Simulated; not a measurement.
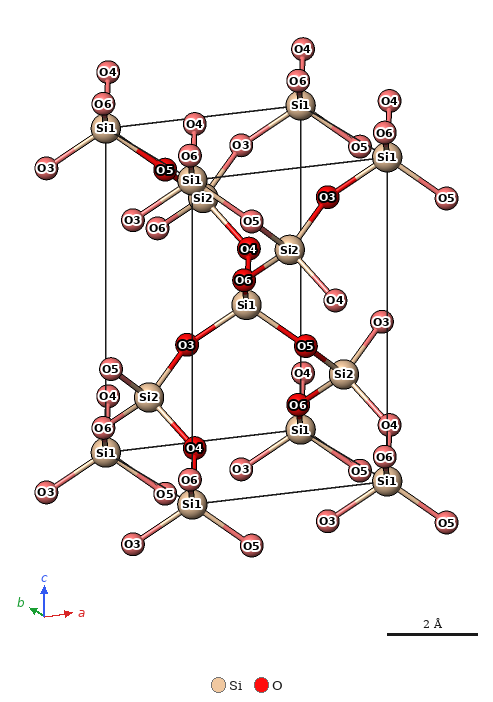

Figure 1. The structure as given in the input (ball-and-stick view of the cell 2 times as large as that of the calculation, set on its symmetry axes, seen slightly off an axis; neighbours outside the cell are drawn fainter; atoms are numbered from 1 in the order of the input). An atom can appear more than once, as a periodic image.

Run report: SiO$_{2}$, geometry relaxation (part 1 of 2)

SiO$_{2}$ (I-42d, 6 atoms in the cell), computed with DFT PBE, scalar-relativistic, plane waves, PAW, no spin polarisation.

The structure derives from an entry of the Crystallography Open Database. Figures and captions count atoms from 1; the log counts them from 0 in places.

**The program's output**
```
Engine: dft, aarch64-unknown-linux-gnu
Pseudopotentials: kind: paw
Pseudopotential: Si, paw, valence charge 4, recommended cutoff 420 eV (normal), Si.paw
Pseudopotential: O, paw, valence charge 6, recommended cutoff 420 eV (normal), O.paw
Functional definition: PBE
  parameter kappa = 0.804
  parameter beta = 0.06672455060314922
  exchange = pbe_x(kappa = kappa, mu = beta*pi^2/3)
  correlation = pbe_c(beta = beta)
Crystal: 6 atoms, lattice volume = 84.406 Å³
Basis set: ecut = 420 eV, 1637 PW (Γ), exchange–correlation on 72×72×72 points (8 copies of the dense FFT grid, shifted against one another)
Bands: 22, of which v1, the nominal top of the filled ones, is band 16 counted from 1 (15 counted from 0)
Symmetry: 8 space group operations
Space group: I-42d (ITA 122), of the structure as read, at distance tolerance 4.4e-5 Å
k-points: 59 of 512 (time reversal used)
Non-local potential: Si, projectors of the file, l = 0: 2, l = 1: 2, l = 2: 2
Non-local potential: O, projectors of the file, l = 0: 2, l = 1: 2, l = 2: 1
PAW form: soft (Blöchl's): semilocal exchange-correlation on the pseudo side does not see the compensation charge
PAW one-centre angular grid: Si, 110 points (default); XC on 64 Gauss nodes
PAW one-centre angular grid: O, 110 points (default); XC on 64 Gauss nodes
Initial density: superposition of atomic densities (neutral atoms: chi_scale 0, normalization atom), corrected by the library's trained network
Initial wavefunctions: pseudopotential atomic-orbital guess
Functional: x = pbe(κ = 0.804, μ = 0.2195149727645171), c = pbe(β = 0.06672455060314922)
SCF iter   1: F=—  HF=-3548.121515 eV  |F-HF|=—  |Δ(HF+E_count)|=         —  Δρ=9.94e-4  dr2=2.15e-4  ethr=1.77e-3  ⟨swp⟩=6.5  Hψ=7548  notcnv=0
preconditioner: auto → none  [insulator: Δε(μ)=6.044 eV  Ē_g=16.703 eV  σ=0.050 eV  W_gap=1.00  n_scr=14 (ndim 8)  ℏωp=22.9 eV  f_vac=0.207  D(μ)=0.00/eV (n_scr^D=0)  ε∞_Penn≈2.9]
SCF iter   2: F=—  HF=-3548.124057 eV  |F-HF|=—  |Δ(HF+E_count)|=   2.54e-3  Δρ=5.58e-4  dr2=8.07e-5  ethr=6.73e-7  ⟨swp⟩=2.9  Hψ=3162  notcnv=0  defer=19
SCF iter   3: F=—  HF=-3548.124469 eV  |F-HF|=—  |Δ(HF+E_count)|=   4.13e-4  Δρ=2.12e-4  dr2=1.45e-5  ethr=2.52e-7  ⟨swp⟩=2.0  Hψ=2070  notcnv=0  defer=19
SCF iter   4: F=—  HF=-3548.124538 eV  |F-HF|=—  |Δ(HF+E_count)|=   6.89e-5  Δρ=7.35e-5  dr2=2.76e-6  ethr=4.54e-8  ⟨swp⟩=2.0  Hψ=2131  notcnv=0  defer=19
SCF iter   5: F=—  HF=-3548.124538 eV  |F-HF|=—  |Δ(HF+E_count)|=   6.60e-7  Δρ=2.57e-5  dr2=2.30e-7  ethr=8.61e-9  ⟨swp⟩=2.0  Hψ=1895  notcnv=0  defer=19
SCF iter   6: F=-3548.124538 eV  HF=-3548.124538 eV  |F-HF|=3.21e-9  |Δ(HF+E_count)|=   3.92e-8  Δρ=2.12e-6  dr2=1.40e-9  ethr=3.13e-10  ⟨swp⟩=9.5  Hψ=6244  notcnv=0
SCF 1 converged in 6 iterations: F = -3548.124538 eV  dr2 = 1.40e-9
  greatest PAW one-centre occupation: 0.863 electrons in one spin orbital (limit 2), on the O atom at site 5 (counted from 0), in its partial waves of l = 0
relax step   1: F+E_penalty+E_count = -3548.12453774 eV  Δ(F+E_penalty+E_count) = +0.000e0 eV  max|allowed force component| = 1.307e-1 eV/Å  Δτ_max = 0.0000 Å  P = +3.525 GPa  Ω = 84.406 Å³  fix = [volume]  reactions: volume +3.525 GPa  (6 SCF iters, dr2 threshold 1.00e-7 eV, accepted)
Basis set: ecut = 420 eV, 1653 PW (Γ), exchange–correlation on 72×72×72 points (8 copies of the dense FFT grid, shifted against one another)
Initial density: handed on by an earlier stage of this run
Initial wavefunctions: those handed on with the density
iter 1 solved again at ethr=3.17e-7 eV; its pass at ethr=3.10e-3 eV (dr2=1.02e-4 eV) is discarded
SCF iter   1: F=—  HF=-3548.129309 eV  |F-HF|=—  |Δ(HF+E_count)|=         —  Δρ=6.02e-4  dr2=1.92e-4  ethr=3.17e-7  ⟨swp⟩=3.1  Hψ=8276  notcnv=0
eigensolver tolerance schedule calibrated: the retry pair's looser diagonalisation under-reported the residual by θ = 0.47 (0.12/decade); ethr = c·dr2/N_el runs at the constant in force after the calibration composes with the one it found (an armed cap, an earlier calibration), c = 7.2e-2
preconditioner: auto → none  [insulator: Δε(μ)=6.050 eV  Ē_g=16.696 eV  σ=0.050 eV  W_gap=1.00  n_scr=14 (ndim 8)  ℏωp=22.9 eV  f_vac=0.205  D(μ)=0.00/eV (n_scr^D=0)  ε∞_Penn≈2.9]
SCF iter   2: F=—  HF=-3548.129273 eV  |F-HF|=—  |Δ(HF+E_count)|=   3.61e-5  Δρ=2.71e-4  dr2=3.43e-5  ethr=3.17e-7  ⟨swp⟩=2.7  Hψ=2155  notcnv=0
SCF iter   3: F=—  HF=-3548.129283 eV  |F-HF|=—  |Δ(HF+E_count)|=   9.77e-6  Δρ=1.15e-4  dr2=6.96e-6  ethr=7.67e-8  ⟨swp⟩=2.2  Hψ=2104  notcnv=0
SCF iter   4: F=-3548.129282 eV  HF=-3548.129282 eV  |F-HF|=7.20e-8  |Δ(HF+E_count)|=   1.26e-6  Δρ=2.62e-5  dr2=2.22e-7  ethr=1.34e-9  ⟨swp⟩=4.8  Hψ=6858  notcnv=0
SCF 2 converged in 4 iterations: F = -3548.129282 eV  dr2 = 2.22e-7
relax step   2: F+E_penalty+E_count = -3548.12928163 eV  Δ(F+E_penalty+E_count) = -4.744e-3 eV  max|allowed force component| = 1.089e-1 eV/Å  Δτ_max = 0.0015 Å  P = +3.408 GPa  Ω = 84.406 Å³  energy of the carried Pulay correction = -1.440e-16 eV  fix = [volume]  reactions: volume +3.408 GPa  (4 SCF iters, dr2 threshold 6.00e-7 eV, accepted)
Basis set: ecut = 420 eV, 1633 PW (Γ), exchange–correlation on 72×72×72 points (8 copies of the dense FFT grid, shifted against one another)
iter 1 solved again at ethr=1.26e-5 eV; its pass at ethr=3.10e-3 eV (dr2=4.04e-3 eV) is discarded
SCF iter   1: F=—  HF=-3548.138018 eV  |F-HF|=—  |Δ(HF+E_count)|=         —  Δρ=2.60e-3  dr2=3.77e-3  ethr=1.26e-5  ⟨swp⟩=2.1  Hψ=8362  notcnv=0
preconditioner: auto → none  [insulator: Δε(μ)=6.050 eV  Ē_g=16.641 eV  σ=0.050 eV  W_gap=1.00  n_scr=14 (ndim 8)  ℏωp=22.9 eV  f_vac=0.203  D(μ)=0.00/eV (n_scr^D=0)  ε∞_Penn≈2.9]
SCF iter   2: F=—  HF=-3548.137265 eV  |F-HF|=—  |Δ(HF+E_count)|=   7.53e-4  Δρ=1.07e-3  dr2=5.39e-4  ethr=1.18e-5  ⟨swp⟩=2.7  Hψ=2141  notcnv=0
SCF iter   3: F=—  HF=-3548.137325 eV  |F-HF|=—  |Δ(HF+E_count)|=   6.03e-5  Δρ=4.93e-4  dr2=1.17e-4  ethr=1.69e-6  ⟨swp⟩=2.1  Hψ=2021  notcnv=0
SCF iter   4: F=—  HF=-3548.137313 eV  |F-HF|=—  |Δ(HF+E_count)|=   1.27e-5  Δρ=1.27e-4  dr2=5.15e-6  ethr=3.66e-7  ⟨swp⟩=2.0  Hψ=2006  notcnv=0
SCF iter   5: F=-3548.137316 eV  HF=-3548.137316 eV  |F-HF|=8.57e-8  |Δ(HF+E_count)|=   3.30e-6  Δρ=2.08e-5  dr2=1.09e-7  ethr=1.87e-9  ⟨swp⟩=7.5  Hψ=6566  notcnv=0
SCF 3 converged in 5 iterations: F = -3548.137316 eV  dr2 = 1.09e-7
relax step   3: F+E_penalty+E_count = -3548.13731602 eV  Δ(F+E_penalty+E_count) = -8.034e-3 eV  max|allowed force component| = 8.234e-3 eV/Å  Δτ_max = 0.0095 Å  P = +2.495 GPa  Ω = 84.406 Å³  energy of the carried Pulay correction = +9.602e-17 eV  fix = [volume]  reactions: volume +2.495 GPa  (5 SCF iters, dr2 threshold 6.00e-7 eV, accepted)
Initial wavefunctions: pseudopotential atomic-orbital guess (no wavefunctions were taken with the density)
iter 1 solved again at ethr=1.77e-7 eV; its pass at ethr=3.10e-3 eV (dr2=5.67e-5 eV) is discarded
SCF iter   1: F=—  HF=-3548.137845 eV  |F-HF|=—  |Δ(HF+E_count)|=         —  Δρ=1.70e-4  dr2=1.95e-6  ethr=1.77e-7  ⟨swp⟩=3.1  Hψ=11312  notcnv=0
preconditioner: auto → none  [insulator: Δε(μ)=6.058 eV  Ē_g=16.651 eV  σ=0.050 eV  W_gap=1.00  n_scr=14 (ndim 8)  ℏωp=22.9 eV  f_vac=0.202  D(μ)=0.00/eV (n_scr^D=0)  ε∞_Penn≈2.9]
SCF iter   2: F=—  HF=-3548.138164 eV  |F-HF|=—  |Δ(HF+E_count)|=   3.19e-4  Δρ=8.44e-5  dr2=4.57e-7  ethr=6.09e-9  ⟨swp⟩=2.1  Hψ=1850  notcnv=0
SCF iter   3: F=—  HF=-3548.138279 eV  |F-HF|=—  |Δ(HF+E_count)|=   1.16e-4  Δρ=1.55e-5  dr2=1.25e-7  ethr=1.43e-9  ⟨swp⟩=2.0  Hψ=2242  notcnv=0
SCF iter   4: F=—  HF=-3548.138280 eV  |F-HF|=—  |Δ(HF+E_count)|=   4.45e-7  Δρ=2.42e-6  dr2=1.17e-9  ethr=3.90e-10  ⟨swp⟩=2.0  Hψ=2006  notcnv=0
SCF iter   5: F=-3548.138280 eV  HF=-3548.138280 eV  |F-HF|=2.73e-12  |Δ(HF+E_count)|=   1.93e-8  Δρ=2.21e-7  dr2=3.05e-11  ethr=1.69e-12  ⟨swp⟩=6.8  Hψ=5663  notcnv=0
SCF 4 converged in 5 iterations: F = -3548.138280 eV  dr2 = 3.05e-11
relax step   4: F+E_penalty+E_count = -3548.13827995 eV  Δ(F+E_penalty+E_count) = -9.639e-4 eV  max|allowed force component| = 8.476e-3 eV/Å  Δτ_max = 0.0000 Å  P = +2.513 GPa  Ω = 84.406 Å³  fix = [volume]  reactions: volume +2.513 GPa  stress off target by 1.71e-1 GPa on what of the cell is left free  SCF on the basis re-selected at this cell (its energy is not comparable with the rows above)  (5 SCF iters)
basis re-selected at this cell: Δ(F+E_penalty+E_count) = -9.639e-4 eV, ΔP = +0.018 GPa vs the last step (what re-selecting the basis moved, of the pressure what is left beyond the Pulay correction that the steps carried, after the strain that the cell walked since its last selection, with what the two solves' SCF thresholds leave and, on support functions, any second-order correction that the steps lacked; it is no measure of the basis error at this ecutwfc). This SCF's stress stands 1.71e-1 GPa from its target on what of the cell is left free (relax.cell.stress_tol is 1.50e-1 GPa) and its largest allowed force component is 8.48e-3 eV/Å (relax.f_tol is 1.50e-2 eV/Å): not within both, so this SCF does not close the relaxation
iter 1 solved again at ethr=5.41e-7 eV; its pass at ethr=3.10e-3 eV (dr2=1.73e-4 eV) is discarded
SCF iter   1: F=—  HF=-3548.138568 eV  |F-HF|=—  |Δ(HF+E_count)|=         —  Δρ=6.29e-4  dr2=2.15e-4  ethr=5.41e-7  ⟨swp⟩=3.4  Hψ=8142  notcnv=0
preconditioner: auto → none  [insulator: Δε(μ)=6.073 eV  Ē_g=16.666 eV  σ=0.050 eV  W_gap=1.00  n_scr=14 (ndim 8)  ℏωp=22.9 eV  f_vac=0.203  D(μ)=0.00/eV (n_scr^D=0)  ε∞_Penn≈2.9]
SCF iter   2: F=—  HF=-3548.138530 eV  |F-HF|=—  |Δ(HF+E_count)|=   3.77e-5  Δρ=2.65e-4  dr2=3.10e-5  ethr=5.41e-7  ⟨swp⟩=2.5  Hψ=2057  notcnv=0
SCF iter   3: F=—  HF=-3548.138516 eV  |F-HF|=—  |Δ(HF+E_count)|=   1.40e-5  Δρ=1.18e-4  dr2=6.57e-6  ethr=9.68e-8  ⟨swp⟩=2.1  Hψ=1936  notcnv=0
SCF iter   4: F=—  HF=-3548.138515 eV  |F-HF|=—  |Δ(HF+E_count)|=   5.23e-7  Δρ=3.05e-5  dr2=2.92e-7  ethr=2.05e-8  ⟨swp⟩=2.0  Hψ=2009  notcnv=0
SCF iter   5: F=-3548.138516 eV  HF=-3548.138516 eV  |F-HF|=5.75e-9  |Δ(HF+E_count)|=   2.12e-7  Δρ=5.14e-6  dr2=6.77e-9  ethr=2.29e-10  ⟨swp⟩=6.1  Hψ=5827  notcnv=0
SCF 5 converged in 5 iterations: F = -3548.138516 eV  dr2 = 6.77e-9
relax step   5: F+E_penalty+E_count = -3548.13851569 eV  Δ(F+E_penalty+E_count) = -2.357e-4 eV  max|allowed force component| = 9.824e-3 eV/Å  Δτ_max = 0.0029 Å  P = +2.788 GPa  Ω = 84.406 Å³  energy of the carried Pulay correction = +1.742e-5 eV  fix = [volume]  reactions: volume +2.788 GPa  (5 SCF iters, dr2 threshold 7.34e-8 eV, accepted)
iter 1 solved again at ethr=1.67e-7 eV; its pass at ethr=3.10e-3 eV (dr2=5.34e-5 eV) is discarded
SCF iter   1: F=—  HF=-3548.138384 eV  |F-HF|=—  |Δ(HF+E_count)|=         —  Δρ=8.08e-5  dr2=1.86e-7  ethr=1.67e-7  ⟨swp⟩=3.2  Hψ=11328  notcnv=0
preconditioner: auto → none  [insulator: Δε(μ)=6.070 eV  Ē_g=16.664 eV  σ=0.050 eV  W_gap=1.00  n_scr=14 (ndim 8)  ℏωp=22.9 eV  f_vac=0.203  D(μ)=0.00/eV (n_scr^D=0)  ε∞_Penn≈2.9]
SCF iter   2: F=—  HF=-3548.138573 eV  |F-HF|=—  |Δ(HF+E_count)|=   1.88e-4  Δρ=4.03e-5  dr2=4.49e-8  ethr=5.80e-10  ⟨swp⟩=2.0  Hψ=2207  notcnv=0
SCF iter   3: F=-3548.138642 eV  HF=-3548.138642 eV  |F-HF|=9.24e-9  |Δ(HF+E_count)|=   6.95e-5  Δρ=8.34e-7  dr2=1.97e-10  ethr=1.69e-12  ⟨swp⟩=5.9  Hψ=7319  notcnv=0
SCF 6 converged in 3 iterations: F = -3548.138642 eV  dr2 = 1.97e-10
relax step   6: F+E_penalty+E_count = -3548.13864224 eV  Δ(F+E_penalty+E_count) = -1.265e-4 eV  max|allowed force component| = 9.741e-3 eV/Å  Δτ_max = 0.0000 Å  P = +2.789 GPa  Ω = 84.406 Å³  fix = [volume]  reactions: volume +2.789 GPa  stress off target by 3.71e-3 GPa on what of the cell is left free  SCF on the basis re-selected at this cell (its energy is not comparable with the rows above)  (3 SCF iters)
```

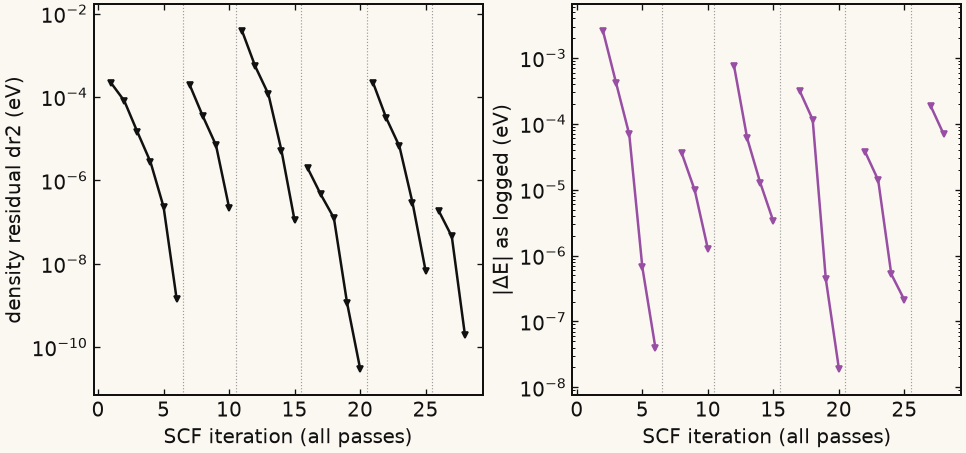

Figure 2. Convergence of the self-consistent field: density residual dr2 and size of the energy change against the SCF iteration. The dotted lines part the SCF passes of the relaxation: geometry steps, rejected trials and re-solves on a re-selected basis. The 6 passes take 3 to 6 iterations each, 28 in all.

Run time: the PBE fixed-volume relaxation behind this (6 atoms in its input) needed 16 s of wall time on 4 threads of Arm Neoverse V2, with a peak memory of 0.41 GiB. Launch command: `dft run input.yaml --threads 4 --pin off --max-ram 8192MiB --backend cpu --events-out ev --progress --plain --runs-dir out`. The host was shared with other jobs. The program was a development build.
